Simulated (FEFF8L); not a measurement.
# Fine structure above the P K edge of TmPO₄

Xenotime (TmPO₄) (space group I4₁/amd, No. 141), a = 6.829 Å and c = 5.980 Å. The EXAFS of the P atoms was computed with FEFF from the structure: scattering paths within 5 Å, amplitude factor 1. Left: the oscillations, weighted by k². Right: the size of their Fourier transform over k from 3 to 11.5 1/Å. Ticks at the foot mark the neighbours' distances.

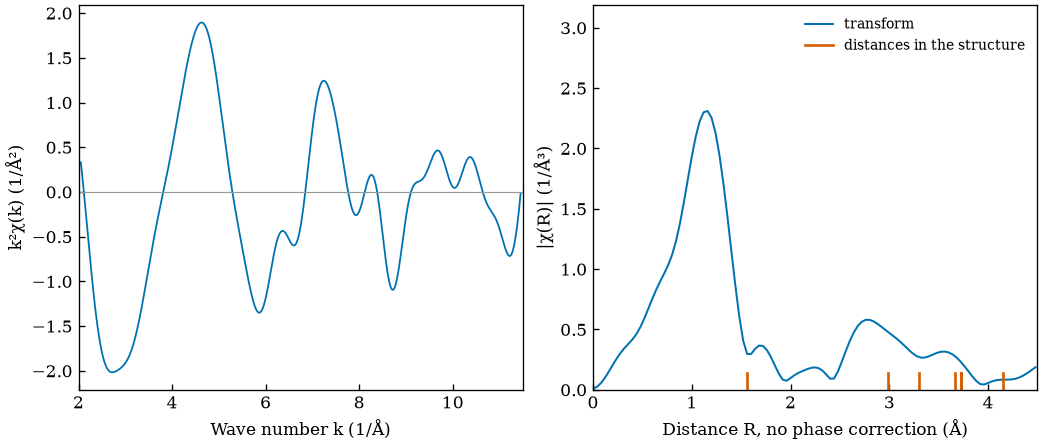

The transform's highest peak stands at 1.15 Å, 0.41 Å short of the nearest shell (four O at 1.55 Å): without a phase correction peaks appear at too small a distance. Farther out follow two Tm at 2.99 Å, four O at 3.30 Å and eight O at 3.66 Å. Thermal motion is put in for 150 K by a Debye model, whose Debye temperature of 500 K is assumed. One Debye temperature serves for all pairs, so stiff bonds are damped too much and soft ones too little.

Run time: 0.89 s on 1 thread of Arm Neoverse N1, shared host (FEFF8L, EXAFS paths, TmPO4, core hole full).
